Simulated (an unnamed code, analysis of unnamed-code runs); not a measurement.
## ScOF (P2_1/c): the host for defect calculations

Aim: the runs on the perfect crystal ScOF (P2_1/c) that a defect calculation needs first.

Method: plane-wave PAW DFT, PBEsol; single point of the host's primitive cell on a dense mesh, in the first sound run; inputs show where later runs differ, in the unnamed code.

## (1) Set-up

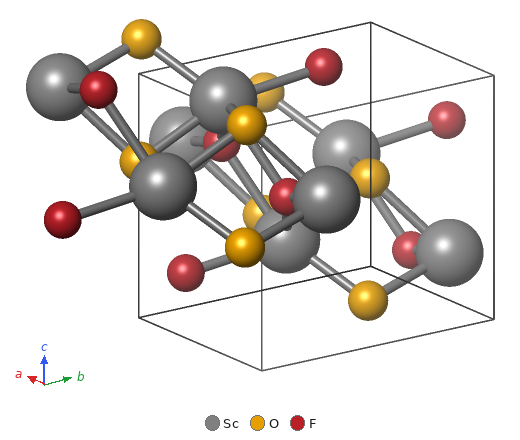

The starting structure, seen from a free direction (scandium grey, oxygen orange, fluorine red). 2×1×1 cells are drawn.

## (2) Primitive cell on a dense mesh

A dense mesh gives the host's converged energy, against which the supercell's sampling is tested.

File dense/input.yaml:

```yaml
crystal:
  lattice:
    - [5.1537628936, 0.0, -0.005580872]
    - [0.0, 5.1244897808, 0.0]
    - [-0.899249505, 0.0, 5.1352937698]
  atoms:
    - { symbol: Sc, position: [0.69172872, 0.472020584, 0.288034661] }
    - { symbol: Sc, position: [0.30827128, 0.972020584, 0.211965339] }
    - { symbol: Sc, position: [0.30827128, 0.527979416, 0.711965339] }
    - { symbol: Sc, position: [0.69172872, 0.027979416, 0.788034661] }
    - { symbol: O, position: [0.5437008799, 0.7462066387, 0.0119435432] }
    - { symbol: O, position: [0.4562991201, 0.2462066387, 0.4880564568] }
    - { symbol: O, position: [0.4562991201, 0.2537933613, 0.9880564568] }
    - { symbol: O, position: [0.5437008799, 0.7537933613, 0.5119435432] }
    - { symbol: F, position: [0.9427333576, 0.3272621715, 0.659059923] }
    - { symbol: F, position: [0.0572666424, 0.8272621715, 0.840940077] }
    - { symbol: F, position: [0.0572666424, 0.6727378285, 0.340940077] }
    - { symbol: F, position: [0.9427333576, 0.1727378285, 0.159059923] }
basis:
  ecutwfc: 700
  xc_grid: 2
hamiltonian:
  xc: pbesol
kpoints:
  mp_grid: { grid: [6, 6, 6] }
scf:
  occupations: { method: fermi_dirac, width: 0.01 }
  max_iter: 80
```

Command:

```bash
> dft run input.yaml --threads 4 --pin off --max-ram 7536MiB --backend cpu --events-out ev --progress --plain --runs-dir out
```

Numbers of over 12 decimals in the logs are rounded to 6 here.

Log:

```text
Engine: dft, x86_64-unknown-linux-gnu
Pseudopotentials: kind: paw
Pseudopotential: Sc, paw, valence charge 11, recommended cutoff 420 eV (normal), Sc.paw
Pseudopotential: O, paw, valence charge 6, recommended cutoff 420 eV (normal), O.paw
Pseudopotential: F, paw, valence charge 7, recommended cutoff 420 eV (normal), F.paw
Functional definition: PBEsol
  exchange = pbesol_x
  correlation = pbesol_c
Crystal: 12 atoms, lattice volume = 135.599 Å³
Basis set: ecut = 700 eV, 5699 PW (Γ), exchange–correlation on 90×90×90 points (8 copies of the dense FFT grid, shifted against one another)
Bands: 60, of which v1, the nominal top of the filled ones, is band 48 counted from 1 (47 counted from 0)
Symmetry: 4 space group operations
Space group: P21/c (ITA 14), of the structure as read, at distance tolerance 5.1e-5 Å
k-points: 80 of 216
Non-local potential: Sc, projectors of the file, l = 0: 3, l = 1: 2, l = 2: 3, l = 3: 1
Non-local potential: O, projectors of the file, l = 0: 2, l = 1: 2, l = 2: 1
Non-local potential: F, projectors of the file, l = 0: 2, l = 1: 2, l = 2: 1
PAW form: soft (Blöchl's): semilocal exchange-correlation on the pseudo side does not see the compensation charge
PAW frozen core: Sc, regenerated for the run's functional, and the local potential with it (the file was generated under x = pbe(κ = 0.804, μ = 0.219515), c = pbe(β = 0.066725))
PAW frozen core: O, regenerated for the run's functional, and the local potential with it (the file was generated under x = pbe(κ = 0.804, μ = 0.219515), c = pbe(β = 0.066725))
PAW frozen core: F, regenerated for the run's functional, and the local potential with it (the file was generated under x = pbe(κ = 0.804, μ = 0.219515), c = pbe(β = 0.066725))
PAW one-centre angular grid: Sc, 590 points (default); XC on 64 Gauss nodes
PAW one-centre angular grid: O, 110 points (default); XC on 64 Gauss nodes
PAW one-centre angular grid: F, 110 points (default); XC on 64 Gauss nodes
Initial density: superposition of atomic densities (neutral atoms: chi_scale 0, normalization atom), corrected by the library's trained network
Initial wavefunctions: pseudopotential atomic-orbital guess
Functional: x = pbesol(κ = 0.804, μ = 0.123457), c = pbesol(β = 0.046)
SCF iter   1: F=—  HF=-13915.182287 eV  |F-HF|=—  |Δ(HF+E_count)|=         —  Δρ=1.67e-2  dr2=2.90e-1  ethr=1.77e-3  ⟨swp⟩=5.2  Hψ=17999  notcnv=0  defer=39
preconditioner: auto → Resta (q_TF=auto, 2.576 Å⁻¹)  ε∞=3.9  [insulator: Δε(μ)=4.357 eV  Ē_g=17.495 eV  σ=0.010 eV  W_gap=1.00  n_scr=36 (ndim 8)  ℏωp=29.9 eV  f_vac=0.063  D(μ)=0.00/eV (n_scr^D=0)  ε∞_Penn≈3.9]
SCF iter   2: F=—  HF=-13915.114760 eV  |F-HF|=—  |Δ(HF+E_count)|=   6.75e-2  Δρ=4.99e-3  dr2=2.16e-2  ethr=3.02e-4  ⟨swp⟩=2.2  Hψ=8246  notcnv=0  defer=490
SCF iter   3: F=—  HF=-13915.110289 eV  |F-HF|=—  |Δ(HF+E_count)|=   4.47e-3  Δρ=1.68e-3  dr2=2.95e-3  ethr=2.25e-5  ⟨swp⟩=2.9  Hψ=7210  notcnv=0  defer=250
automatic band count: iteration 3 solves 57 bands in place of 60: the levels show a gap, and the empty bands left out lie too high to hold charge; the band table lists the bands solved (type scf.n_extra_bands for more)
SCF iter   4: F=—  HF=-13915.110232 eV  |F-HF|=—  |Δ(HF+E_count)|=   5.74e-5  Δρ=7.36e-4  dr2=4.93e-4  ethr=3.08e-6  ⟨swp⟩=2.2  Hψ=8310  notcnv=0  defer=250
SCF iter   5: F=—  HF=-13915.110215 eV  |F-HF|=—  |Δ(HF+E_count)|=   1.75e-5  Δρ=1.97e-4  dr2=6.06e-5  ethr=5.14e-7  ⟨swp⟩=2.0  Hψ=6731  notcnv=0  defer=250
SCF iter   6: F=—  HF=-13915.110100 eV  |F-HF|=—  |Δ(HF+E_count)|=   1.14e-4  Δρ=4.24e-5  dr2=3.40e-6  ethr=6.31e-8  ⟨swp⟩=2.0  Hψ=6240  notcnv=0  defer=250
SCF iter   7: F=—  HF=-13915.110103 eV  |F-HF|=—  |Δ(HF+E_count)|=   2.96e-6  Δρ=1.08e-5  dr2=1.67e-7  ethr=3.54e-9  ⟨swp⟩=2.0  Hψ=7376  notcnv=0  defer=250
SCF iter   8: F=-13915.110103 eV  HF=-13915.110103 eV  |F-HF|=2.05e-8  |Δ(HF+E_count)|=   1.00e-7  Δρ=3.43e-6  dr2=1.91e-8  ethr=1.41e-10  ⟨swp⟩=2.3  Hψ=8785  notcnv=0
SCF 1 converged in 8 iterations: F = -13915.110103 eV  dr2 = 1.91e-8
  greatest PAW one-centre occupation: 0.998 electrons in one spin orbital (limit 2), on the Sc atom at site 3 (counted from 0), in its partial waves of l = 0
SCF converged after 8 iterations
Free energy (F): -13915.110103 eV
Harris-Foulkes:  -13915.110103 eV  (|F-HF|=2.05e-8)
Internal energy: -13915.110103 eV  (E = F + TS)
E sigma→0 (E₀):  -13915.110103 eV
Fermi energy:    9.713543 eV
--- Per-component energies (eV) ---
  E_band       = -705.630199
  E_kinetic    = 2582.565005
  E_local      = -6529.905436  (includes V_loc(G=0)·N_el)
  E_nonlocal   = 806.112085
  E_hartree    = 2302.014428
  E_xc         = -1029.250979
  E_vxc        = -1307.178043  (∫ρ·V_xc dr)
  E_paw        = -5107.142483  (= ΣΔE_a)
  E_vpaw       = -861.255887  (= ΣTr[D̂ρ^β])
  E_aug_tail   = 0.001561  (compensation charges beyond the density's cutoff)
  E_ewald      = -6940.331307
  E_core_change = 0.827022  (= ΣΔE_core)
  E_smearing   = -0.000000  (= −TS)
  E_closure    = -0.000000  (closes the sum)
  Σ components = -13915.110103   (vs F -13915.110103, Δ=0.00e0)
```

The job ended after 9.2 s (4 threads of Intel Xeon 6975P-C (Granite Rapids), shared host; peak memory 1.4 GiB; 35 s of CPU time).

## (3) Self-consistent run

This step: plane-wave PAW DFT, PBEsol; single point of the defect-free supercell, a test of its k-points (unnamed code).

System of this step: ScOF (P2_1/c). The cell holds 48 atoms: 16 Sc, 16 O and 16 F. Its edges and angles: a = 9.451 Å, b = 8.407 Å, c = 9.451 Å, α = 109.8°, β = 114.3°, γ = 108.8°.

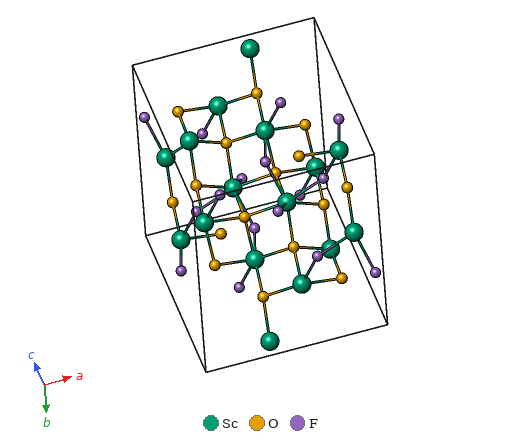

The cell of this step (scandium teal, oxygen orange, fluorine purple).

File pristine.sampling/input.yaml:

```yaml
crystal:
  lattice:
    - [-6.0530123986, 5.1244897808, 5.1408746418]
    - [4.2545133886, -5.1244897808, 5.1297128978]
    - [6.0530123986, 5.1244897808, -5.1408746418]
  atoms:
    - { symbol: Sc, position: [0.3800276225, 0.4898816905, 0.581874652] }
    - { symbol: Sc, position: [0.3800276225, 0.9898816905, 0.081874652] }
    - { symbol: Sc, position: [0.8800276225, 0.4898816905, 0.081874652] }
    - { symbol: Sc, position: [0.8800276225, 0.9898816905, 0.581874652] }
    - { symbol: Sc, position: [0.0919929615, 0.2601183095, 0.140145932] }
    - { symbol: Sc, position: [0.0919929615, 0.7601183095, 0.640145932] }
    - { symbol: Sc, position: [0.5919929615, 0.2601183095, 0.640145932] }
    - { symbol: Sc, position: [0.5919929615, 0.7601183095, 0.140145932] }
    - { symbol: Sc, position: [0.1199723775, 0.0101183095, 0.418125348] }
    - { symbol: Sc, position: [0.1199723775, 0.5101183095, 0.918125348] }
    - { symbol: Sc, position: [0.6199723775, 0.0101183095, 0.918125348] }
    - { symbol: Sc, position: [0.6199723775, 0.5101183095, 0.418125348] }
    - { symbol: Sc, position: [0.4080070385, 0.2398816905, 0.859854068] }
    - { symbol: Sc, position: [0.4080070385, 0.7398816905, 0.359854068] }
    - { symbol: Sc, position: [0.9080070385, 0.2398816905, 0.359854068] }
    - { symbol: Sc, position: [0.9080070385, 0.7398816905, 0.859854068] }
    - { symbol: O, position: [0.3790750909, 0.2778222115, 0.6449537593] }
    - { symbol: O, position: [0.3790750909, 0.7778222115, 0.1449537593] }
    - { symbol: O, position: [0.8790750909, 0.2778222115, 0.1449537593] }
    - { symbol: O, position: [0.8790750909, 0.7778222115, 0.6449537593] }
    - { symbol: O, position: [0.3671315478, 0.4721777885, 0.3512528794] }
    - { symbol: O, position: [0.3671315478, 0.9721777885, 0.8512528794] }
    - { symbol: O, position: [0.8671315478, 0.4721777885, 0.8512528794] }
    - { symbol: O, position: [0.8671315478, 0.9721777885, 0.3512528794] }
    - { symbol: O, position: [0.1209249091, 0.2221777885, 0.3550462407] }
    - { symbol: O, position: [0.1209249091, 0.7221777885, 0.8550462407] }
    - { symbol: O, position: [0.6209249091, 0.2221777885, 0.8550462407] }
    - { symbol: O, position: [0.6209249091, 0.7221777885, 0.3550462407] }
    - { symbol: O, position: [0.1328684522, 0.0278222115, 0.6487471206] }
    - { symbol: O, position: [0.1328684522, 0.5278222115, 0.1487471206] }
    - { symbol: O, position: [0.6328684522, 0.0278222115, 0.1487471206] }
    - { symbol: O, position: [0.6328684522, 0.5278222115, 0.6487471206] }
    - { symbol: F, position: [0.4931610473, 0.3008966403, 0.1349977646] }
    - { symbol: F, position: [0.4931610473, 0.8008966403, 0.6349977646] }
    - { symbol: F, position: [0.9931610473, 0.3008966403, 0.6349977646] }
    - { symbol: F, position: [0.9931610473, 0.8008966403, 0.1349977646] }
    - { symbol: F, position: [0.3341011243, 0.4491033597, 0.942264407] }
    - { symbol: F, position: [0.3341011243, 0.9491033597, 0.442264407] }
    - { symbol: F, position: [0.8341011243, 0.4491033597, 0.442264407] }
    - { symbol: F, position: [0.8341011243, 0.9491033597, 0.942264407] }
    - { symbol: F, position: [0.0068389527, 0.1991033597, 0.8650022354] }
    - { symbol: F, position: [0.0068389527, 0.6991033597, 0.3650022354] }
    - { symbol: F, position: [0.5068389527, 0.1991033597, 0.3650022354] }
    - { symbol: F, position: [0.5068389527, 0.6991033597, 0.8650022354] }
    - { symbol: F, position: [0.1658988757, 0.0508966403, 0.057735593] }
    - { symbol: F, position: [0.1658988757, 0.5508966403, 0.557735593] }
    - { symbol: F, position: [0.6658988757, 0.0508966403, 0.557735593] }
    - { symbol: F, position: [0.6658988757, 0.5508966403, 0.057735593] }
basis:
  ecutwfc: 700
  xc_grid: 2
hamiltonian:
  xc: pbesol
kpoints:
  mp_grid: { grid: [1, 1, 1] }
scf:
  occupations: { method: fermi_dirac, width: 0.01 }
  max_iter: 80
```

Log:

```text
[...]
Crystal: 48 atoms, lattice volume = 542.398 Å³
Basis set: ecut = 700 eV, 22833 PW (Γ), exchange–correlation on 180×150×180 points (8 copies of the dense FFT grid, shifted against one another)
Bands: 240, of which v1, the nominal top of the filled ones, is band 192 counted from 1 (191 counted from 0)
Symmetry: 16 space group operations
[...]
k-points: 1
[...]
SCF iter   1: F=—  HF=-55660.570516 eV  |F-HF|=—  |Δ(HF+E_count)|=         —  Δρ=1.64e-2  dr2=1.12e0  ethr=1.77e-3  ⟨swp⟩=6.0  Hψ=864  notcnv=0  defer=22
[...]
SCF iter   8: F=-55660.292403 eV  HF=-55660.292403 eV  |F-HF|=6.35e-8  |Δ(HF+E_count)|=   3.42e-7  Δρ=3.14e-6  dr2=6.44e-8  ethr=1.41e-10  ⟨swp⟩=3.0  Hψ=427  notcnv=0
SCF 1 converged in 8 iterations: F = -55660.292403 eV  dr2 = 6.44e-8
[...]
SCF converged after 8 iterations
Free energy (F): -55660.292403 eV
[...]
Internal energy: -55660.292403 eV  (E = F + TS)
E sigma→0 (E₀):  -55660.292403 eV
Fermi energy:    9.756874 eV
[...]
```

Run time: 2.9 s. Hardware: 4 threads; peak memory 1.4 GiB.

Numbers from this step:

```yaml
energy_over_dense_mesh: 0.003084 eV/atom
```

(Continued in part 2 of 3.)

[Logs are printed without paths, hosts, clocks, repeated set-up lines and the standing remarks that a program may print on its own settings, such as how far it seeks lower states.]

[Hosts, paths, dates, database ids (printed as entryN), source tags and the programs' standing remarks are cut or masked in the printed files.]

[Runs of the host that timed out are not shown.]

[For some hosts the program warned that the k-mesh of the response run may be too coarse for force constants and the static dielectric constant; such warnings are not always shown.]
